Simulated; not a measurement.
**CH₄ClMoNO₂: single points with varied inputs**

Aim: run CH₄ClMoNO₂ under a spread of inputs, and see what each costs and gives.

Computed with an electronic-structure code, Gaussian basis. Level: the settings change from run to run.

## (1) The geometry

The structure was relaxed beforehand with PBE0-D4 in a triple-zeta def2 set. Mo takes a core potential in def2 sets; no spin-orbit term is included.

SMILES `C[N]=[Mo](=[O])([OH])[Cl]`, 10 atoms, charge 0, spin multiplicity 1.

Atoms are counted from 1 here; the program's logs count them from 0.

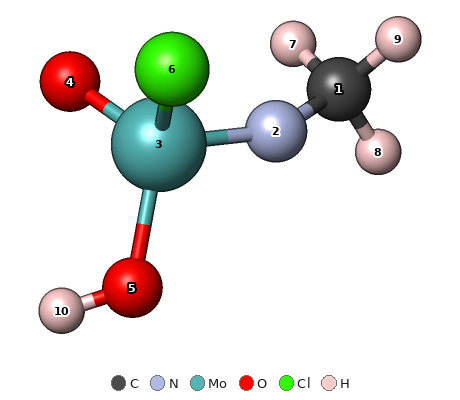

The geometry (carbon dark grey, nitrogen light blue, molybdenum teal, oxygen red, chlorine green, hydrogen pink); atoms are numbered from 1 in the order of the file.

Geometry (Å):

```xyz
10

C     1.78559    0.54638   -0.26879
N     0.39263    0.48560   -0.01106
Mo   -1.11946   -0.32234   -0.09314
O    -0.84831   -1.85205   -0.71919
O    -1.76630   -0.38971    1.67635
Cl   -2.46873    0.85855   -1.49589
H     2.15487   -0.39017   -0.70150
H     2.32575    0.74800    0.66163
H     1.99540    1.36483   -0.96498
H    -2.36823   -1.10028    1.91949
```

## (2) r2SCANh/def2-SVPD

Options: multiplicity 3, atoms shaken by 0.03 Å, D3(BJ) with three-body dispersion.

in.yaml

```yaml
crystal:
  periodic: [false, false, false]
  atoms:
    - {symbol: C, position_ang: [1.784042, 0.510673, -0.264680]}
    - {symbol: N, position_ang: [0.356143, 0.486071, -0.001451]}
    - {symbol: Mo, position_ang: [-1.107404, -0.326501, -0.153899]}
    - {symbol: O, position_ang: [-0.854295, -1.852667, -0.707165]}
    - {symbol: O, position_ang: [-1.715925, -0.371174, 1.615943]}
    - {symbol: Cl, position_ang: [-2.408558, 0.893271, -1.509626]}
    - {symbol: H, position_ang: [2.144609, -0.362075, -0.721222]}
    - {symbol: H, position_ang: [2.330580, 0.751386, 0.638826]}
    - {symbol: H, position_ang: [1.984617, 1.357279, -0.991060]}
    - {symbol: H, position_ang: [-2.338110, -1.079347, 1.894593]}
basis:
  gaussian: {orbitals: def2-SVPD}
magnetization: {spin_polarized: true, initial_magnetization: 2}
hamiltonian: {xc: {name: r2SCANh}, dispersion: d3bjatm}
output: {forces: true}
```

Started as:

```sh
> dft run in.yaml --threads 4 --pin off --events-out ev --progress --plain --max-ram 11315MiB
```

The log of the run, shortened:

```text
Functional definition: r2SCANh
  name "r2SCANh"
  cite "Bursch, Neugebauer, Ehlert & Grimme, J. Chem. Phys. 156, 134105 (2022) doi:10.1063/5.0086040"
  cite "Furness, Kaplan, Ning, Perdew & Sun, J. Phys. Chem. Lett. 11, 8208 (2020) doi:10.1021/acs.jpclett.0c02405"
  cite "Furness, Kaplan, Ning, Perdew & Sun, J. Phys. Chem. Lett. 11, 9248 (2020) doi:10.1021/acs.jpclett.0c03077"
  parent r2scan
[...]
1552 factors; their error is unknown
[...]
mean field -21052.37695034 eV, -773.6605831113 hartree, gradient 8.5e-6 eV, S^2 2.009432; 8 other end points of the search recorded, 0 dependent functions left out
[...]
reference -21052.37697512 eV, -773.6605840221 hartree; 33, 31 occupied and 146, 148 virtual orbitals, 1552 factors
Total energy: -21052.46192308 eV, -773.6637058019 hartree
Atom 0 at     1.784042     0.510673    -0.264680 Å, force    -1.822783     3.497468     0.110228 eV/Å
Atom 1 at     0.356143     0.486071    -0.001451 Å, force     9.342483     3.999517     0.315607 eV/Å
Atom 2 at    -1.107404    -0.326501    -0.153899 Å, force    -6.500371    -1.574501    -0.138607 eV/Å
Atom 3 at    -0.854295    -1.852667    -0.707165 Å, force     0.184080    -3.673315    -1.269636 eV/Å
Atom 4 at    -1.715925    -0.371174     1.615943 Å, force    -1.353248    -0.979125     1.750983 eV/Å
Atom 5 at    -2.408558     0.893271    -1.509626 Å, force    -0.898888     0.781095    -0.865448 eV/Å
Atom 6 at     2.144609    -0.362075    -0.721222 Å, force     0.368093    -1.906772    -0.730116 eV/Å
Atom 7 at     2.330580     0.751386     0.638826 Å, force     0.277411    -0.222440     0.536981 eV/Å
Atom 8 at     1.984617     1.357279    -0.991060 Å, force    -0.166678    -0.747105     0.469908 eV/Å
Atom 9 at    -2.338110    -1.079347     1.894593 Å, force     0.569901     0.825177    -0.179900 eV/Å
Dipole moment:     0.752883     0.088014     0.207101 e Å
```

Wall time 48 s (4 threads of Arm Neoverse V2, shared host); peak memory 1.1 GiB.

Largest force 10.167 eV/Å, dipole 3.77 D, ⟨S²⟩ 2.009.

## (3) RPA/ANO-RCC-VTZP

Set apart from the defaults: relativity set to none, high accuracy.

in.yaml

```yaml
crystal:
  periodic: [false, false, false]
  atoms:
    - {symbol: C, position_ang: [1.785587, 0.546378, -0.268788]}
    - {symbol: N, position_ang: [0.392634, 0.485600, -0.011064]}
    - {symbol: Mo, position_ang: [-1.119464, -0.322343, -0.093144]}
    - {symbol: O, position_ang: [-0.848314, -1.852049, -0.719190]}
    - {symbol: O, position_ang: [-1.766301, -0.389708, 1.676352]}
    - {symbol: Cl, position_ang: [-2.468731, 0.858551, -1.495895]}
    - {symbol: H, position_ang: [2.154872, -0.390172, -0.701504]}
    - {symbol: H, position_ang: [2.325753, 0.747997, 0.661632]}
    - {symbol: H, position_ang: [1.995397, 1.364831, -0.964983]}
    - {symbol: H, position_ang: [-2.368233, -1.100284, 1.919486]}
basis:
  gaussian: {orbitals: ANO-RCC-VTZP}
hamiltonian: {xc: {name: PBE0}, pseudopotentials: {relativity: none}}
correlation: {method: rpa}
accuracy: high
```

Launched as before.

The log of the run, shortened:

```text
Functional definition: PBE0
  name "PBE0"
  cite "Adamo & Barone, J. Chem. Phys. 110, 6158 (1999) doi:10.1063/1.478522"
  cite "Perdew, Burke & Ernzerhof, Phys. Rev. Lett. 77, 3865 (1996) doi:10.1103/PhysRevLett.77.3865"
  parent pbe
[...]
5346 factors; integrals over basis functions are off by at most 4.7e-9 eV
[...]
mean field -125755.41190757 eV, -4621.4261475236 hartree, gradient 2.7e-8 eV, S^2 0.000000; 0 other end points of the search recorded, 0 dependent functions left out
23 core orbitals not correlated: weight in the atoms' cores, before any rotation towards them, 0.998 or more for the frozen orbitals, at most 0.000 for the correlated occupied ones
reference -125651.10806820 eV, -4617.5930521264 hartree; 23, 23 occupied and 232, 232 virtual orbitals, 5346 factors
WARN: the results are in doubt because the basis set is contracted for relativity, which is off
Total energy: -125713.33655439 eV, -4619.8799068138 hartree
In doubt: the basis set is contracted for relativity, which is off
```

Run time: 2.9 min. Hardware: 4 threads of Arm Neoverse V2, shared host; peak memory 3.5 GiB.

## (4) r2SCANh/STO-3G

Options: multiplicity 3, atoms shaken by 0.03 Å, D3(BJ) with three-body dispersion.

in.yaml

```yaml
crystal:
  periodic: [false, false, false]
  atoms:
    - {symbol: C, position_ang: [1.817757, 0.550112, -0.262835]}
    - {symbol: N, position_ang: [0.403277, 0.444894, 0.013379]}
    - {symbol: Mo, position_ang: [-1.096591, -0.302039, -0.090419]}
    - {symbol: O, position_ang: [-0.865841, -1.860846, -0.731600]}
    - {symbol: O, position_ang: [-1.762393, -0.349183, 1.675808]}
    - {symbol: Cl, position_ang: [-2.401483, 0.818586, -1.558303]}
    - {symbol: H, position_ang: [2.161344, -0.371911, -0.704313]}
    - {symbol: H, position_ang: [2.288649, 0.743140, 0.711843]}
    - {symbol: H, position_ang: [2.017900, 1.392736, -0.958536]}
    - {symbol: H, position_ang: [-2.365460, -1.147459, 1.920687]}
basis:
  gaussian: {orbitals: STO-3G}
magnetization: {spin_polarized: true, initial_magnetization: 2}
hamiltonian: {xc: {name: r2SCANh}, dispersion: d3bjatm}
```

Launched as before.

The log of the run, shortened:

```text
Functional definition: r2SCANh
  name "r2SCANh"
  cite "Bursch, Neugebauer, Ehlert & Grimme, J. Chem. Phys. 156, 134105 (2022) doi:10.1063/5.0086040"
  cite "Furness, Kaplan, Ning, Perdew & Sun, J. Phys. Chem. Lett. 11, 8208 (2020) doi:10.1021/acs.jpclett.0c02405"
  cite "Furness, Kaplan, Ning, Perdew & Sun, J. Phys. Chem. Lett. 11, 9248 (2020) doi:10.1021/acs.jpclett.0c03077"
  parent r2scan
[...]
776 factors; integrals over basis functions are off by at most 4.0e-4 eV
[...]
mean field -126139.78017403 eV, -4635.5514207819 hartree, gradient 8.9e-6 eV, S^2 2.013412; 8 other end points of the search recorded, 0 dependent functions left out
reference -126139.78018052 eV, -4635.5514210201 hartree; 47, 45 occupied and 13, 15 virtual orbitals, 776 factors
Total energy: -126139.86465968 eV, -4635.5545255722 hartree
```

Run time: 11 s. Hardware: 4 threads of Arm Neoverse V2, shared host; peak memory 0.37 GiB.

⟨S²⟩ 2.013.

## (5) MP2/STO-3G

Set apart from the defaults: a grid of angular degree 47, a point charge of -1.00 e beside it, the search for lower states set to light.

in.yaml

```yaml
crystal:
  periodic: [false, false, false]
  atoms:
    - {symbol: C, position_ang: [1.785587, 0.546378, -0.268788]}
    - {symbol: N, position_ang: [0.392634, 0.485600, -0.011064]}
    - {symbol: Mo, position_ang: [-1.119464, -0.322343, -0.093144]}
    - {symbol: O, position_ang: [-0.848314, -1.852049, -0.719190]}
    - {symbol: O, position_ang: [-1.766301, -0.389708, 1.676352]}
    - {symbol: Cl, position_ang: [-2.468731, 0.858551, -1.495895]}
    - {symbol: H, position_ang: [2.154872, -0.390172, -0.701504]}
    - {symbol: H, position_ang: [2.325753, 0.747997, 0.661632]}
    - {symbol: H, position_ang: [1.995397, 1.364831, -0.964983]}
    - {symbol: H, position_ang: [-2.368233, -1.100284, 1.919486]}
basis:
  gaussian: {orbitals: STO-3G, final_grid: {core_spheres: 20, valence_spheres: 16, degree: 47}, point_charges: [{charge: -1.00, position_ang: [6.150, 0.836, 0.040]}]}
hamiltonian: {xc: {name: HF}}
correlation: {method: mp2}
scf: {lower_state_search: light}
output: {forces: true}
```

Launched as before.

The log of the run, shortened:

```text
Functional definition: HF
  name "HF"
  cite "Fock, Z. Phys. 61, 126 (1930) doi:10.1007/BF01340294"
  parent pbe
[...]
777 factors; integrals over basis functions are off by at most 3.9e-4 eV
[...]
mean field -126039.91142693 eV, -4631.8813120194 hartree, gradient 2.0e-6 eV, S^2 0.000000; 0 other end points of the search recorded, 0 dependent functions left out; unrestricted orbitals would lower it
23 core orbitals not correlated: weight in the atoms' cores, before any rotation towards them, 0.999 or more for the frozen orbitals, at most 0.000 for the correlated occupied ones
reference -126039.91142693 eV, -4631.8813120194 hartree; 23, 23 occupied and 14, 14 virtual orbitals, 777 factors
second order -14.51230415 eV of doubles, -0.00000000 eV of singles
[...]
Total energy: -126054.42373109 eV, -4632.4146293602 hartree
Atom 0 at     1.785587     0.546378    -0.268788 Å, force     2.632357     0.383920    -0.437591 eV/Å
Atom 1 at     0.392634     0.485600    -0.011064 Å, force    -3.037209    -0.164953     0.746848 eV/Å
Atom 2 at    -1.119464    -0.322343    -0.093144 Å, force    -1.083022     1.382646     1.827382 eV/Å
Atom 3 at    -0.848314    -1.852049    -0.719190 Å, force     0.371973    -1.695973    -0.616893 eV/Å
Atom 4 at    -1.766301    -0.389708     1.676352 Å, force     2.414778     2.506068    -1.157695 eV/Å
Atom 5 at    -2.468731     0.858551    -1.495895 Å, force    -0.533329     0.235212    -0.542001 eV/Å
Atom 6 at     2.154872    -0.390172    -0.701504 Å, force     0.364287    -0.536764    -0.234460 eV/Å
Atom 7 at     2.325753     0.747997     0.661632 Å, force     0.549299     0.012330     0.485360 eV/Å
Atom 8 at     1.995397     1.364831    -0.964983 Å, force     0.318847     0.394042    -0.464962 eV/Å
Atom 9 at    -2.368233    -1.100284     1.919486 Å, force    -1.908897    -2.496791     0.393698 eV/Å
Dipole moment:     0.694962    -0.531714     0.367705 e Å
```

Wall time 1.2 s (4 threads of Arm Neoverse V2, shared host).

Largest force 3.668 eV/Å, dipole 4.56 D.

## (6) HSE06/def2-mTZVP

Options: coordinates scaled by 1.12, a point charge of 0.50 e beside it, D4 dispersion, the search for lower states set to off.

in.yaml

```yaml
crystal:
  periodic: [false, false, false]
  atoms:
    - {symbol: C, position_ang: [1.999857, 0.611943, -0.301043]}
    - {symbol: N, position_ang: [0.439750, 0.543872, -0.012391]}
    - {symbol: Mo, position_ang: [-1.253800, -0.361024, -0.104321]}
    - {symbol: O, position_ang: [-0.950111, -2.074295, -0.805493]}
    - {symbol: O, position_ang: [-1.978258, -0.436473, 1.877514]}
    - {symbol: Cl, position_ang: [-2.764979, 0.961577, -1.675402]}
    - {symbol: H, position_ang: [2.413457, -0.436992, -0.785685]}
    - {symbol: H, position_ang: [2.604843, 0.837757, 0.741027]}
    - {symbol: H, position_ang: [2.234844, 1.528611, -1.080781]}
    - {symbol: H, position_ang: [-2.652421, -1.232318, 2.149824]}
basis:
  gaussian: {orbitals: def2-mTZVP, point_charges: [{charge: 0.50, position_ang: [6.219, 0.905, -0.406]}]}
hamiltonian: {xc: {name: HSE06}, dispersion: d4}
scf: {lower_state_search: off}
output: {forces: true}
```

Same command.

The log of the run, shortened:

```text
Functional definition: HSE06
  name "HSE06"
  cite "Heyd, Scuseria & Ernzerhof, J. Chem. Phys. 118, 8207 (2003) doi:10.1063/1.1564060"
  cite "Krukau, Vydrov, Izmaylov & Scuseria, J. Chem. Phys. 125, 224106 (2006) doi:10.1063/1.2404663"
  cite "Heyd & Scuseria, J. Chem. Phys. 120, 7274 (2004) doi:10.1063/1.1668634"
  cite "Ernzerhof & Perdew, J. Chem. Phys. 109, 3313 (1998) doi:10.1063/1.476928"
  cite "Perdew, Burke & Ernzerhof, Phys. Rev. Lett. 77, 3865 (1996) doi:10.1103/PhysRevLett.77.3865"
  parent pbe
[...]
  # The whole range is PBE's own exchange, as in plane waves. The composition of these papers is wPBEh.
[...]
1461 factors; integrals over basis functions are off by at most 1.3e-3 eV
140 factors; integrals over basis functions are off by at most 4.9e-7 eV
[...]
Atom 1 at     0.439750     0.543872    -0.012391 Å, force    -1.613300    -2.214544    -0.725960 eV/Å
Atom 2 at    -1.253800    -0.361024    -0.104321 Å, force     3.833065    -2.846692    -0.561364 eV/Å
Atom 3 at    -0.950111    -2.074295    -0.805493 Å, force    -1.230765     6.593559     2.656066 eV/Å
Atom 4 at    -1.978258    -0.436473     1.877514 Å, force    -0.952321    -2.388728    -2.286509 eV/Å
Atom 5 at    -2.764979     0.961577    -1.675402 Å, force     1.662972    -1.406689     1.679621 eV/Å
Atom 6 at     2.413457    -0.436992    -0.785685 Å, force    -1.234370     2.622359     1.248520 eV/Å
Atom 7 at     2.604843     0.837757     0.741027 Å, force    -1.819926    -0.590601    -2.537166 eV/Å
Atom 8 at     2.234844     1.528611    -1.080781 Å, force    -0.879808    -2.320923     1.993783 eV/Å
Atom 9 at    -2.652421    -1.232318     2.149824 Å, force     2.480223     2.767281    -1.366410 eV/Å
Dipole moment:     0.350872    -0.060307     0.285822 e Å
Checks for a lower state left out: stability, starts, cluster_reference, orbital_swaps, neighbouring_geometries, increment
```

Run time: 2.6 s. Hardware: 4 threads of Arm Neoverse V2, shared host; peak memory 0.36 GiB.

Largest force 7.214 eV/Å, dipole 2.19 D.

(Part 1 of 2 ends here.)
